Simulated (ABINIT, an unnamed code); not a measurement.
# Quasiparticle gap of CaS (Oldhamite) in ABINIT, part 2 of 2

How does a plane-wave GW calculation on CaS (Oldhamite) run from the first input to the gap?

ABINIT 10.8.3; PBE and many-body steps on it, plane waves. Known limits of the many-body steps: not at the basis limit.

So far. Step 2 (Ground state): The gap is indirect, with the least direct gap 0.81 eV higher. Step 3 (Bands along the symmetry lines): The gap is 2.353 eV, as in the run before at this level.

The database entry behind the starting cell differs from later determinations by our own check (0.1 to 0.3 % short, probably kX units), so it need not match the best structure at ambient conditions.

### Step 4. Empty states on the mesh, 6×6×6 mesh, 850 bands

Level of this step: DFT, PBE, plane waves, norm-conserving pseudopotentials (ABINIT).

The sums over transitions need many empty states on a uniform mesh; this step solves for them.

Input file run.abi:

```
acell 3*1.0 Angstrom
rprim 
  -0.000000000000 2.843000000000 2.843000000000
  2.843000000000 0.000000000000 2.843000000000
  2.843000000000 2.843000000000 0.000000000000
ntypat 2
znucl 20 16
natom 2
typat 1 2
xred 
  0.000000000000 0.000000000000 0.000000000000
  0.500000000000 0.500000000000 0.500000000000
pp_dirpath "pseudos"
pseudos "Ca.upf, S.upf"
ecut 28
ngkpt 6 6 6
nshiftk 1
shiftk 0 0 0
kptopt 1
chksymbreak 0
irdden 1
istwfk *1
nband 850
prtvol 0
optdriver 6
gwr_task "HDIAGO"
paral_kgb 0
occopt 1
indata_prefix "in"
outdata_prefix "out"
tmpdata_prefix "tmp"
```

Command:

```bash
OMP_NUM_THREADS=1 mpirun -n 4 abinit run.abi > log
```

Numbers of over 12 decimals in the logs are rounded to 6 here.

What it wrote:

```text
[banner, memory and clock lines left out]
.Version 10.8.3 of ABINIT. v10.8.2 released Aug 2026.

 Symmetries : space group Fm -3 m (#225); Bravais cF (face-center cubic)
[... echo of the input left out ...]
== DATASET  1 ==================================================================
-   mpi_nproc: 4, omp_nthreads: 1 (-1 if OMP is not activated)

--- !DatasetInfo
iteration_state: {dtset: 1, }
dimensions: {natom: 2, nkpt: 16, mband: 850, nsppol: 1, nspinor: 1, nspden: 1, mpw: 2210, }
cutoff_energies: {ecut:  28.0, pawecutdg:  -1.0, }
electrons: {nelect:   1.60000000E+01, charge:   0.00000000E+00, occopt:   1.00000000E+00, tsmear:   1.00000000E-02, }

.Using double precision arithmetic; gwpc =  8

- Reading GS density from: in_DEN

--- Pseudopotential description ------------------------------------------------
- Ca Generated using ONCVPSP code by D. R. Hamann
- 20.00000  10.00000  171031                  znucl, zion, pspdat
12 -101130 2 -1 1766                          pspcod,pspxc,lmax,lloc,mmax
     nproj     2     2     2
  pspatm : epsatm=   12.33471919
         --- l  ekb(1:nproj) -->
             0   10.063789    0.972391
             1    3.049878    0.471799
             2   -3.406671   -1.078890
 pspatm: atomic psp has been read  and splines computed

- S Generated using ONCVPSP code by D. R. Hamann
- 16.00000   6.00000  171031                  znucl, zion, pspdat
12 -101130 2 -1 1146                          pspcod,pspxc,lmax,lloc,mmax
     nproj     2     2     2
  pspatm : epsatm=    9.01821529
         --- l  ekb(1:nproj) -->
             0    6.763951    0.574108
             1    3.227080    0.887329
             2   -3.547662   -0.986524
 pspatm: atomic psp has been read  and splines computed

   3.41646952E+02                                ecore*ucvol(ha*bohr**3)

 Total charge density [el/Bohr^3]
)     Maximum=    7.5583E-01  at reduced coord.    0.0750    0.9000    0.9750
)     Minimum=    1.0309E-03  at reduced coord.    0.5000    0.5000    0.5000
   Integrated=    1.6000E+01

 === KS gaps after direct diagonalization ===
 Indirect band gap semiconductor
 Fundamental gap:     2.353 (eV)
   VBM:     4.216 (eV) at k: [ 0.0000E+00,  0.0000E+00,  0.0000E+00]
   CBM:     6.569 (eV) at k: [ 5.0000E-01,  5.0000E-01,  0.0000E+00]
 Direct gap:         3.162 (eV) at k: [ 5.0000E-01,  5.0000E-01,  0.0000E+00]

== END DATASET(S) ==============================================================

 -outvars: echo values of variables after computation  --------
           etotal      0.0000000000E+00
            nband         850
             nkpt          16
          spgroup         225
 [... the other variables as echoed above ...]

 Calculation completed.
```

Numbers from this step:

| Property | Result |
| --- | --- |
| gap | 2.353 eV |
| k of the valence top | 0, 0, 0 |
| k of the conduction bottom | 0.5, 0.5, 0 |
| least direct gap | 3.162 eV |
| k points computed | 16 |
| lowest point of the top converged band, above the valence top | 381.4318 eV |

On this mesh the gap is 2.353 eV.

### Step 5. Screening, 6×6×6 mesh, 348 bands, screening to 283 eV

The RPA dielectric matrix is built and inverted for each q.

This step: RPA screening on PBE, plane waves, norm-conserving pseudopotentials.

Changes to run.abi since step 4:

```diff
@@ -20,10 +20,11 @@
 chksymbreak 0
-irdden 1
 istwfk *1
-nband 850
-prtvol 0
-optdriver 6
-gwr_task "HDIAGO"
-paral_kgb 0
 occopt 1
+irdwfk 1
+optdriver 3
+nband 348
+ecuteps 10.4
+inclvkb 2
+awtr 1
+symchi 1
 indata_prefix "in"
```

What it wrote:

```text
.Version 10.8.3 of ABINIT. v10.8.2 released Aug 2026.

 Symmetries : space group Fm -3 m (#225); Bravais cF (face-center cubic)
[... echo of the input left out ...]
== DATASET  1 ==================================================================
-   mpi_nproc: 4, omp_nthreads: 1 (-1 if OMP is not activated)

--- !DatasetInfo
iteration_state: {dtset: 1, }
dimensions: {natom: 2, nkpt: 16, mband: 348, nsppol: 1, nspinor: 1, nspden: 1, mpw: 2210, }
cutoff_energies: {ecut:  28.0, pawecutdg:  -1.0, }
electrons: {nelect:   1.60000000E+01, charge:   0.00000000E+00, occopt:   1.00000000E+00, tsmear:   1.00000000E-02, }

 SCREENING: Calculation of the susceptibility and dielectric matrices

 Based on a program developped by R.W. Godby, V. Olevano, G. Onida, and L. Reining.
 Incorporated in ABINIT by V. Olevano, G.-M. Rignanese, and M. Torrent.
.Using double precision arithmetic ; gwpc =  8

[... cell and pseudopotentials left out ...]
--------------------------------------------------------------------------------

 ==== K-mesh for the wavefunctions ====
 Number of points in the irreducible wedge :    16
[... list of points left out ...]
 Together with 48 symmetry operations and time-reversal symmetry
 yields   216 points in the full Brillouin Zone.

 ==== Q-mesh for the screening function ====
 Number of points in the irreducible wedge :    16
[... list of points left out ...]
 Together with 48 symmetry operations and time-reversal symmetry
 yields   216 points in the full Brillouin Zone.

 setmesh: FFT mesh size selected  =    30x   30x   30
          total number of points  =        27000

 vcoul_init : cutoff-mode = AUXILIARY_FUNCTION
 q-points for optical limit:   1
     1)      0.000010    0.000020    0.000030

- screening: taking advantage of time-reversal symmetry
- Maximum band index for partially occupied states nbvw = 8
- Remaining bands to be divided among processors   nbcw = 340
- Number of bands treated by each node ~85

 Number of electrons calculated from density =   16.0000; Expected =   16.0000
 average of density, n =  0.051590
 r_s =    1.6664
 omega_plasma =   21.9097 [eV]

 calculating chi0 at frequencies [eV] :
  1    0.000000E+00    0.000000E+00
  2    0.000000E+00    2.190973E+01

--------------------------------------------------------------------------------
  q-point number  1        q = ( 0.000000, 0.000000, 0.000000) [r.l.u.]
--------------------------------------------------------------------------------
[... chi0 elements left out ...]
 For q-point:  0.000010 0.000020 0.000030
  dielectric constant =   4.7044
  dielectric constant without local fields =   5.5363

  Average fulfillment of the sum rule on Im[epsilon] for q-point    1 :     87.53  [%]
[... wings left out ...]
  q-point number  2        q = ( 0.166667, 0.000000, 0.000000) [r.l.u.]
--------------------------------------------------------------------------------
[... chi0 elements left out ...]
  Average fulfillment of the sum rule on Im[epsilon] for q-point    2 :     88.30  [%]

 [... 14 further q-points ...]
```

This step gave:

```
ε∞ with local fields, on this mesh, along the program's q direction : 4.704
the same without local fields                                       : 5.536
plasma frequency                                                    : 21.91 eV
plane waves in the screening matrix                                 : 531
```

Local fields lower ε∞ by 15 %.

### Step 6. Self-energy, 6×6×6 mesh, 348 bands, screening to 283 eV

The self-energy is evaluated for the states that the input lists, and the levels follow from it, in one-shot runs by the linearised quasiparticle equation.

This step: G0W0 on PBE, plane waves, norm-conserving pseudopotentials.

Changes to run.abi since step 5:

```diff
@@ -23,8 +23,17 @@
 irdwfk 1
-optdriver 3
+optdriver 4
 nband 348
+gwcalctyp 0
+ecutsigx 28
+symsigma 1
+nkptgw 2
+kptgw 
+  0.0000000000 0.0000000000 0.0000000000
+  0.5000000000 0.5000000000 0.0000000000
+bdgw 
+  6 11
+  7 10
 ecuteps 10.4
-inclvkb 2
-awtr 1
-symchi 1
+irdscr 1
+ppmodel 1
 indata_prefix "in"
```

What it wrote:

```text
.Version 10.8.3 of ABINIT. v10.8.2 released Aug 2026.

 Symmetries : space group Fm -3 m (#225); Bravais cF (face-center cubic)
[... echo of the input left out ...]
== DATASET  1 ==================================================================
-   mpi_nproc: 4, omp_nthreads: 1 (-1 if OMP is not activated)

--- !DatasetInfo
iteration_state: {dtset: 1, }
dimensions: {natom: 2, nkpt: 16, mband: 348, nsppol: 1, nspinor: 1, nspden: 1, mpw: 2210, }
cutoff_energies: {ecut:  28.0, pawecutdg:  -1.0, }
electrons: {nelect:   1.60000000E+01, charge:   0.00000000E+00, occopt:   1.00000000E+00, tsmear:   1.00000000E-02, }

 SIGMA: Calculation of the GW corrections

 Based on a program developped by R.W. Godby, V. Olevano, G. Onida, and L. Reining.
 Incorporated in ABINIT by V. Olevano, G.-M. Rignanese, and M. Torrent.
.Using double precision arithmetic ; gwpc =  8

[... cell and pseudopotentials left out ...]
--------------------------------------------------------------------------------

 ==== K-mesh for the wavefunctions ====
 Number of points in the irreducible wedge :    16
[... list of points left out ...]
 Together with 48 symmetry operations and time-reversal symmetry
 yields   216 points in the full Brillouin Zone.

 ==== Q-mesh for screening function ====
 Number of points in the irreducible wedge :    16
[... list of points left out ...]
 Together with 48 symmetry operations and time-reversal symmetry
 yields   216 points in the full Brillouin Zone.

 vcoul_init : cutoff-mode = AUXILIARY_FUNCTION
 q-points for optical limit:   1
     1)      0.000010    0.000020    0.000030
 setmesh: FFT mesh size selected  =    40x   40x   40
          total number of points  =        64000

 Number of electrons calculated from density =   16.0000; Expected =   16.0000
 average of density, n =  0.051590
 r_s =    1.6664
 omega_plasma =   21.9097 [eV]

 === KS Band Gaps ===
  >>>> For spin  1
   Minimum direct gap =   3.1624 [eV], located at k-point      :   0.5000  0.5000  0.0000
   Fundamental gap    =   2.3533 [eV], Top of valence bands at :   0.0000  0.0000  0.0000
                                       Bottom of conduction at :   0.5000  0.5000  0.0000
 SIGMA fundamental parameters:
 PLASMON POLE MODEL  1
 number of plane-waves for SigmaX                 2133
 number of plane-waves for SigmaC and W            531
 number of plane-waves for wavefunctions          2133
 number of bands                                   348
 number of independent spin polarizations            1
 number of spinorial components                      1
 number of k-points in IBZ                          16
 number of q-points in IBZ                          16
 number of symmetry operations                      48
 number of k-points in BZ                          216
 number of q-points in BZ                          216
 number of frequencies for dSigma/dE                 9
 frequency step for dSigma/dE [eV]                0.25
 number of omega for Sigma on real axis              0
 max omega for Sigma on real axis  [eV]           0.00
 zcut for avoiding poles [eV]                     0.10

 EPSILON^-1 parameters (SCR file):
 dimension of the eps^-1 matrix on file            531
 dimension of the eps^-1 matrix used               531
 number of plane-waves for wavefunctions          2133
 number of bands                                   348
 number of q-points in IBZ                          16
 number of frequencies                               2
 number of real frequencies                          1
 number of imag frequencies                          1

 matrix elements of self-energy operator (all in [eV])

 Perturbative Calculation

--- !SelfEnergy_ee
iteration_state: {dtset: 1, }
kpoint     : [   0.000,    0.000,    0.000, ]
spin       : 1
KS_gap     :    4.163
QP_gap     :    6.572
Delta_QP_KS:    2.409
data: !SigmaeeData |
     Band     E0 <VxcDFT>   SigX SigC(E0)      Z dSigC/dE  Sig(E)    E-E0       E
        6   4.216 -13.121 -16.165   1.407   0.782  -0.279 -14.400  -1.279   2.937
        7   4.216 -13.121 -16.165   1.407   0.782  -0.279 -14.400  -1.279   2.937
        8   4.216 -13.121 -16.165   1.407   0.782  -0.279 -14.400  -1.279   2.937
        9   8.379 -12.202  -6.230  -4.574   0.808  -0.238 -11.073   1.130   9.508
       10   8.379 -12.202  -6.230  -4.574   0.808  -0.238 -11.073   1.130   9.508
       11   8.379 -12.202  -6.230  -4.574   0.808  -0.238 -11.073   1.130   9.508

--- !SelfEnergy_ee
iteration_state: {dtset: 1, }
kpoint     : [   0.500,    0.500,    0.000, ]
spin       : 1
KS_gap     :    3.162
QP_gap     :    5.196
Delta_QP_KS:    2.034
data: !SigmaeeData |
     Band     E0 <VxcDFT>   SigX SigC(E0)      Z dSigC/dE  Sig(E)    E-E0       E
        7   3.407 -12.647 -16.072   1.683   0.779  -0.283 -14.004  -1.358   2.049
        8   3.407 -12.647 -16.072   1.683   0.779  -0.283 -14.004  -1.358   2.049
        9   6.569 -10.205  -5.492  -3.887   0.818  -0.222  -9.529   0.676   7.245
       10   9.816 -15.060  -8.148  -4.913   0.800  -0.250 -13.461   1.598  11.414

== END DATASET(S) ==============================================================
================================================================================

 -outvars: echo values of variables after computation  --------
           etotal      0.0000000000E+00
            nband         348
             nkpt          16
          spgroup         225
 [... the other variables as echoed above ...]

 Calculation completed.
```

Numbers from this step:

| Property | Result |
| --- | --- |
| G0W0 gap on the points computed | 4.308 eV |
| starting gap on the mesh | 2.353 eV |
| k of the valence top | 0, 0, 0 |
| k of the conduction bottom | 0.5, 0.5, 0 |
| Z at the valence top | 0.782 |
| Z at the conduction bottom | 0.818 |
| least direct G0W0 gap on the computed points | 5.196 eV |

The gap on the mesh goes from 2.35 eV to 4.31 eV, a correction of +1.95 eV.

Limits: finite bands, cutoff and mesh. v1 is the top filled band, c1 the lowest empty one. The levels before and after the correction (eV, zero at the valence-band top of each column):

```csv
,conduction bottom,valence top
Kohn-Sham,2.35,0.00
G0W0,4.31,0.00
```

```csv
,level,energy (eV)
Kohn-Sham,Γ v3-v1,0.000
Kohn-Sham,Γ c1-c3,4.163
Kohn-Sham,(0.5 0.5 0) v2-v1,-0.809
Kohn-Sham,(0.5 0.5 0) c1,2.353
Kohn-Sham,(0.5 0.5 0) c2,5.600
G0W0,Γ v3-v1,0.000
G0W0,Γ c1-c3,6.571
G0W0,(0.5 0.5 0) v2-v1,-0.888
G0W0,(0.5 0.5 0) c1,4.308
G0W0,(0.5 0.5 0) c2,8.477
```

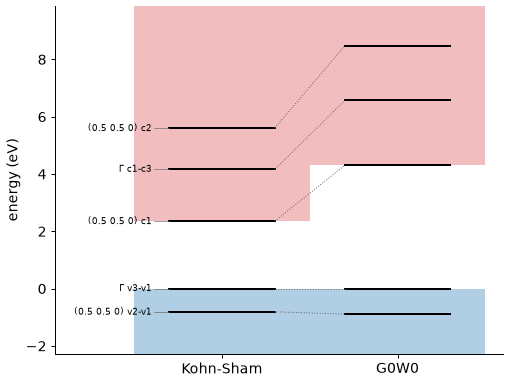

Levels before and after the correction. Shaded: valence and conduction bands.

### Step 8. Results

| Property | Result |
| --- | --- |
| PBE gap | 2.35 eV, indirect |
| G0W0 gap on the mesh | 4.31 eV |
| GW settings | 6×6×6 mesh, 348 bands, screening to 283 eV, Godby-Needs plasmon pole |
| known limits | not at the basis limit |

What this shows: G0W0 moves the gap on the mesh from 2.35 eV to 4.31 eV (+1.95 eV), with Z of 0.78 and 0.82 at the edges. Local fields lower the RPA ε∞ on this mesh from 5.54 to 4.70. Only 2 of the mesh's irreducible points were corrected, so a valley elsewhere could overtake. The dearest step here is «screening». Bands and cutoff are finite, so the gap is not at the basis limit. The miss can reach some tenths of an eV and take either sign; the mesh is an error of its own. In the G0W0 run levels were corrected at 2 k points alone, so a gap called «on the mesh» is the least over those, and an edge elsewhere would be missed.

[Paths, hosts, dates, memory and timing lines, banners, echoed tables and standing remarks are left out of the program output.]

[Logs are printed without paths, hosts, clocks, repeated set-up lines and the standing remarks that a program may print on its own settings, such as how far it seeks lower states.]

[Runs of the session that timed out or met a known fault of the program may be left out.]

[Hosts, paths, dates, database ids (printed as entryN), source tags and the programs' standing remarks are cut or masked in the printed files.]

[G0W0 gaps are taken among the corrected bands and points alone; a level outside them can change the order at an edge.]

[Where the unnamed code stands beside ABINIT at settings called matched, ABINIT's density can come from a denser mesh and the files from another edition; pairs whose starting gaps differed by over 0.03 eV were left out, so agreement reads better than it is.]
